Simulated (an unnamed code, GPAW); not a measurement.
# Optical response of MgNiTe2 (model structure), part 3 of 3

Aim: the dielectric function of MgNiTe2 (model structure), and the optical constants that follow from it. The structure is a model built here, which may or may not match a known phase. It was built so: 1 of the 2 Ni atoms of the cell replaced by Mg in the P6_3/mmc structure of NiTe. The cell is first relaxed with the unnamed code.

GPAW 26.7.0; DFT, PBE, plane-wave PAW (GPAW data sets), scalar-relativistic, RPA, optical limit.

So far. Step 3 (Ground state): There are states at the Fermi level within the smearing, so the occupations stay smeared and the carriers get a Drude term.

**5. Dielectric function, RPA**

Transitions between filled and empty bands, summed over the zone, give the optical response, so mesh, band count and broadening shape it.

The induced potential is part of this response.

This step: DFT, PBE, plane-wave PAW (GPAW data sets), scalar-relativistic, RPA, optical limit (GPAW 26.7.0).

File df.py:

```python
from gpaw.response.df import DielectricFunction

df = DielectricFunction('full.gpw', frequencies={'type': 'nonlinear', 'domega0': 0.03, 'omega2': 8},
                        ecut=80,
                        eta=0.1,
                        nbands=62,
                        rate=0.1,
                        txt='df.txt')
for direction in ['x', 'z']:
    df.get_dielectric_function(xc='RPA', direction=direction, filename=f'df_{direction}.csv')
```

On the command line:

```sh
OMP_NUM_THREADS=1 python df.py
```

Numbers of over 12 decimals in the logs are rounded to 6 here.

Log:

```text
Using integrator: PointIntegrator
NonLinearFrequencyDescriptor(from 0.000 to 106.549 eV, 546 points)
Nonperiodic BCs:  [False False False]
Using integrator: PointIntegrator
NonLinearFrequencyDescriptor(from 0.000 to 106.549 eV, 546 points)
Nonperiodic BCs:  [False False False]
Using integrator: PointIntegrator

Calculating chi0 body with:
    Ground state adapter containing:
    Number of spins: 2
    Number of kpoints: 864
    Number of irreducible kpoints: 100
    Number of completely occupied states: 17
    Number of partially occupied states: 20

    Linear response parametrization:
    q_c: [0.0, 0.0, 0.0]
    Number of frequency points: 546
    Planewave cutoff: 80.0
    Number of bands: 62
    Number of planewaves: 135
    Broadening (eta): 0.1

Integrating chi0 body.

Symmetries of q_c:
    Direct symmetries (Uq -> q): 12
    Indirect symmetries (TUq -> q): 0
In total 12 allowed symmetries.

100 groups of equivalent kpoints. 88.425926% reduction.

Integral kind: spectral function

Calculating chi0 optical extensions with:
    Ground state adapter containing:
    Number of spins: 2
    Number of kpoints: 864
    Number of irreducible kpoints: 100
    Number of completely occupied states: 17
    Number of partially occupied states: 20

    Linear response parametrization:
    Number of frequency points: 546
    Planewave cutoff: 80.0
    Number of bands: 62
    Number of planewaves: 135
    Broadening (eta): 0.1
Integrating chi0 head and wings.

Symmetries of q_c:
    Direct symmetries (Uq -> q): 12
    Indirect symmetries (TUq -> q): 0
In total 12 allowed symmetries.

100 groups of equivalent kpoints. 88.425926% reduction.

Integral kind: spectral function wings

Calculating drude chi0 with:
    Number of frequency points:546
    Plasma frequency decay rate: 0.1 eV

    Ground state adapter containing:
    Number of spins: 2
    Number of kpoints: 864
    Number of irreducible kpoints: 100
    Number of completely occupied states: 17
    Number of partially occupied states: 20

Symmetries of q_c:
    Direct symmetries (Uq -> q): 12
    Indirect symmetries (TUq -> q): 0
In total 12 allowed symmetries.

100 groups of equivalent kpoints. 88.425926% reduction.

Integral kind: intraband
Plasma frequency:
[[3.08-0.j 0.  +0.j 0.  +0.j]
 [0.  +0.j 3.08-0.j 0.  +0.j]
 [0.  +0.j 0.  +0.j 4.52-0.j]]
```

Numbers from this step:

```
centre of weight of the strongest loss peak in the window : 17.00 eV
```

Some rows of df_x.csv (energy; Re and Im without local fields; Re and Im with them):

```text
0.000000, 1080.004599, -0.000000, 1076.886904, -0.000000
0.555532, -15.521817, 78.587127, -16.091592, 76.037762
1.143969, -8.922612, 19.739955, -9.044611, 18.948720
1.768324, -1.619653, 12.382075, -2.139289, 11.975279
2.431988, 1.549237, 6.270521, 0.941424, 5.899789
3.138794, 4.452670, 7.262495, 3.632425, 6.671949
3.893091, 3.989403, 8.506689, 3.176275, 7.549638
4.699832, -0.052852, 9.484099, -0.097444, 8.575325
5.564682, 0.277407, 9.412542, 0.527914, 7.830727
6.494155, -2.578133, 7.319740, -1.704019, 6.428494
7.495775, -2.587047, 4.412014, -2.014711, 3.901114
8.578281, -2.646482, 2.583505, -2.144501, 2.662008
9.751884, -1.792235, 1.774875, -1.452479, 1.810205
11.028587, -1.041466, 1.226250, -0.853813, 1.149208
12.422601, -0.837081, 0.799480, -0.622096, 0.932902
13.950874, -0.437384, 0.596959, -0.340007, 0.659868
15.633783, -0.150345, 0.408182, -0.064518, 0.429111
17.496047, 0.067999, 0.270150, 0.140170, 0.306658
19.567954, 0.242639, 0.209482, 0.308173, 0.251280
21.887015, 0.387969, 0.155859, 0.436531, 0.200683
24.500258, 0.495322, 0.121291, 0.543647, 0.175218
```

The Im ε has structure finer than the step of the table below, so its rows give means over 2.5 eV, whole bins alone (the curve runs from 0.305 to 25.9 eV). Peaks (eV: height): E ∥ z 1.77: 12.5, 5.03: 9.02.

Sum at mesh points, not converged in k. Table of Im ε by photon energy; means over each step:

```tsv
photon energy (eV)	E ∥ x	E ∥ z
2.5	8.40	8.01
5.0	7.68	6.87
7.5	4.40	4.09
10.0	1.67	1.52
12.5	0.923	0.834
15.0	0.501	0.532
17.5	0.328	0.368
20.0	0.250	0.360
22.5	0.192	0.267
```

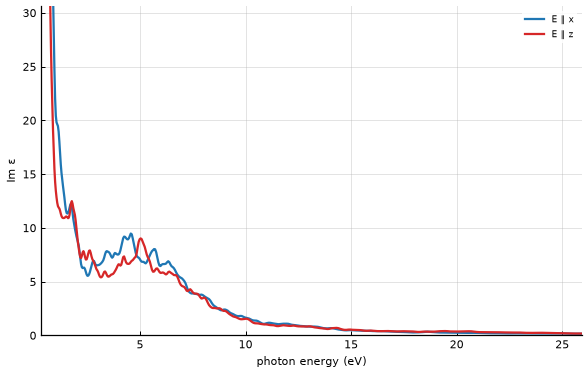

Im ε against photon energy. Below 1 eV the curve runs off the scale.

Values under 1 per cm are given as 1; sum at mesh points, not converged in k. Absorption coefficient against photon energy:

```tsv
photon energy (eV)	E ∥ x (1/cm)	E ∥ z (1/cm)
2.508	3.6e5	4.8e5
4.981	9.4e5	9.8e5
7.496	1.4e6	1.4e6
10.026	1.4e6	1.3e6
12.504	1.2e6	1.0e6
14.960	8.9e5	8.3e5
17.496	5.6e5	5.7e5
20.061	4.0e5	5.3e5
22.440	3.0e5	4.4e5
24.968	3.1e5	3.4e5
```

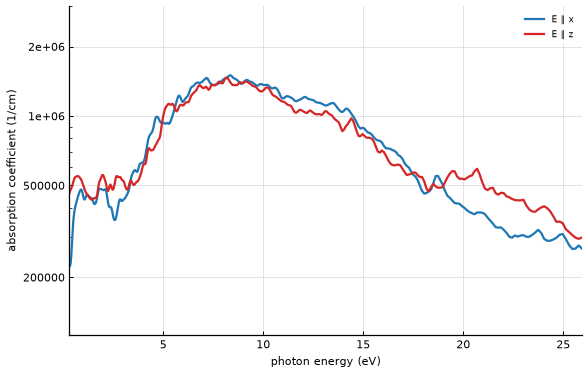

Absorption coefficient against photon energy.

Sum at mesh points, not converged in k. Table of reflectivity at normal incidence by photon energy; read off at these points:

```tsv
photon energy (eV)	E ∥ x (%)	E ∥ z (%)
2.0	45.3	53.0
4.0	31.5	29.7
4.7	39.9	31.5
6.0	37.5	36.7
8.0	43.1	42.5
8.5	47.3	44.0
10.0	44.4	42.3
10.3	45.5	47.5
12.0	35.1	32.0
14.0	31.9	23.1
16.0	23.4	17.7
18.0	11.8	9.29
20.0	7.19	5.86
22.0	4.37	4.85
24.0	2.94	3.51
```

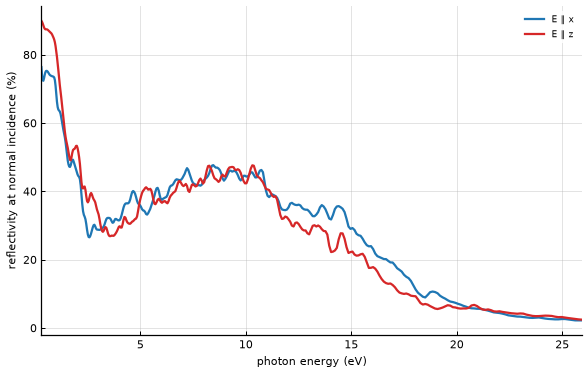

Reflectivity at normal incidence against photon energy.

Sum at mesh points, not converged in k. Im ε, E ∥ x against photon energy; read off at these points:

```tsv
photon energy (eV)	without local fields	with local fields
0.5	90.5	87.5
2.0	9.50	9.13
4.0	8.63	7.58
6.0	7.70	6.52
8.0	3.94	3.70
10.0	1.59	1.65
12.0	0.974	1.08
14.0	0.600	0.669
16.0	0.377	0.403
18.0	0.261	0.272
20.0	0.199	0.243
22.0	0.151	0.196
24.0	0.125	0.179
```

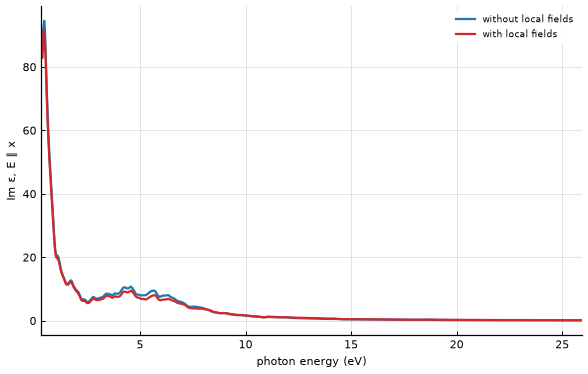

Im ε, E ∥ x, plotted against photon energy.

Sum at mesh points, not converged in k. Table of loss function −Im 1/ε at q → 0 by energy loss; read off at these points:

```tsv
energy loss (eV)	E ∥ x	E ∥ z
1.0	0.0332	0.0199
2.0	0.106	0.0866
3.0	0.123	0.168
4.0	0.109	0.133
5.0	0.142	0.109
6.0	0.152	0.169
7.0	0.159	0.184
8.0	0.206	0.218
9.0	0.273	0.275
10.0	0.345	0.390
11.0	0.557	0.589
12.0	0.665	0.875
13.0	0.897	1.04
14.0	1.19	1.55
15.0	1.84	1.86
16.0	2.47	2.25
16.2	2.49	2.36
17.0	2.78	2.10
18.0	2.24	1.77
18.9	2.01	1.26
19.0	2.00	1.22
20.0	1.42	1.25
21.0	1.12	1.31
22.0	0.845	1.07
23.0	0.666	0.940
24.0	0.598	0.797
25.0	0.552	0.660
```

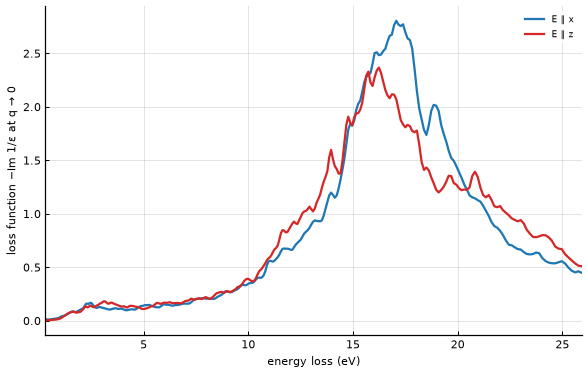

Loss function −Im 1/ε at q → 0, plotted against energy loss.

From ε follow the optical constants at some laser and lamp lines:

```tsv
wavelength (nm)	n x	k x	R (%) x	1/α x	n z	k z	R (%) z	1/α z
1550	3.50	5.745	73.7	21 nm	1.86	6.712	86.0	18 nm
1064	2.40	3.833	63.5	22 nm	1.52	3.904	71.9	22 nm
633	1.97	2.414	46.2	21 nm	1.88	2.793	53.3	18 nm
532	1.85	1.705	32.9	25 nm	1.84	2.117	41.4	20 nm
405	2.32	1.411	28.7	23 nm	1.71	1.640	31.8	20 nm
308	2.45	1.560	31.6	16 nm	2.17	1.519	29.7	16 nm
248	1.91	1.849	35.7	11 nm	2.27	1.975	37.8	10.0 nm
```

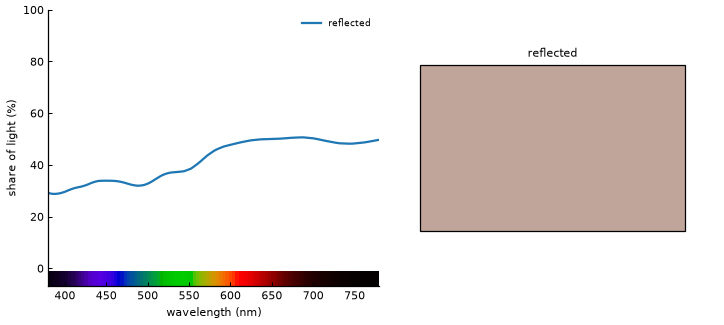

Light reflected across the visible range, with the colour that it makes of daylight (sRGB).

A polished face would reflect 41 % of daylight and look faintly orange (CIE x = 0.349, y = 0.345 under D65).

**6. Outcome**

* centre of weight of the strongest loss peak in the window, first axis: 17.0 eV

**Reading.** At this level (PBE, RPA) MgNiTe2 is a metal. The mesh is too coarse to trust the carriers' weight, the reflectivity or the colour to better than tens of per cent. The cell grew by 14.1 % in volume. A polished face would reflect 41 % of daylight and look faintly orange (CIE x = 0.349, y = 0.345 under D65). The carriers' damping of 0.1 eV is typed, not computed; it shapes the response at the lowest energies. Spin-orbit coupling is left out although heavy atoms are present. The magnetic state comes from one start and need not be the lowest. The curves end at 26 eV, about where the summed bands run out. The cell grew by 14 % in the relaxation, which can come from the guessed start or, where layers or molecules are weakly bound, from the missing dispersion term; a larger cell lowers ε. In this version of GPAW the matrix elements of the optical limit are incomplete, which can lower ε − 1 by up to a tenth where first-row anions or d states rule, and shift it by more in d metals. GPAW's carrier term has the form −ωp²/(ω + i·rate)², which damps like twice the rate and fails at low energy, so the curves leave the lowest energies out. The sum runs over mesh points 0.17 Å⁻¹ apart with no interpolation, so peaks are partly noise of the mesh, and the Drude plasma energy, a sum over the Fermi surface, isn't converged.

[Machine, clock and banner lines and Python warnings are left out of the logs.]

[Logs are printed without paths, hosts, clocks, repeated set-up lines and the standing remarks that a program may print on its own settings, such as how far it seeks lower states.]

[Hosts, paths, dates, database ids (printed as entryN), source tags and the programs' standing remarks are cut or masked in the printed files.]
